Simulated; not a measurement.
System: a (111) slab cut from Si (Fd-3m), of composition Si₁₆H₄Cl₅ (not the bulk's), ended by Si planes, 25 atoms in the cell; a = 7.67 Å, b = 7.67 Å, c = 25.43 Å, α = 90.00°, β = 90.00°, γ = 120.00°.

Level of theory: DFT PBE+D3(BJ), scalar-relativistic, plane waves, PAW, spin-polarised, 3×3×1 k mesh.

What does the potential across the slab give for the work function?

The work function is 6.49 eV at the right face and 5.94 eV at the left. The vacuum level is 0.56 eV higher at the right than at the left, so the slab carries a dipole along its normal; the ramp in the vacuum, at or near the edge of the plot, is the dipole correction that keeps each side flat. The outermost atoms are 8.1 Å apart, which leaves 17.3 Å of vacuum in a cell 25.4 Å high.

The run may have settled in a state above the lowest, so this need not be the ground state. Some starting moments didn't survive the run.

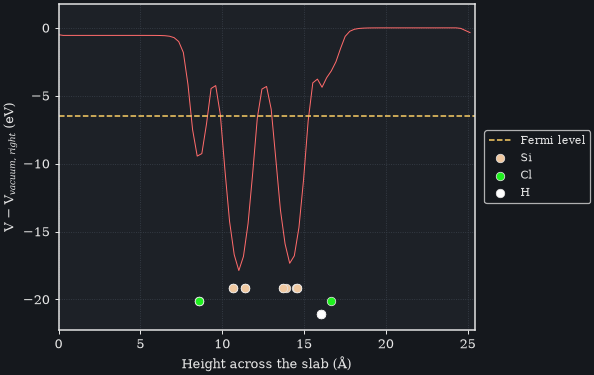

Plane-averaged electrostatic potential energy of an electron across the slab; circles at the bottom mark the heights of the atoms (positions after relaxation).

Timing: the PBE+D3(BJ) relaxation behind this (25 atoms in its input) needed 5.6 min of wall time on 4 threads of Intel Xeon at 2.7 GHz, with a peak memory of 2.6 GiB. The command was `dft run input.yaml --threads 4 --pin off --max-ram 10240MiB --backend cpu --events-out ev --progress --plain --runs-dir out`. The host was shared, and the program was a development build.
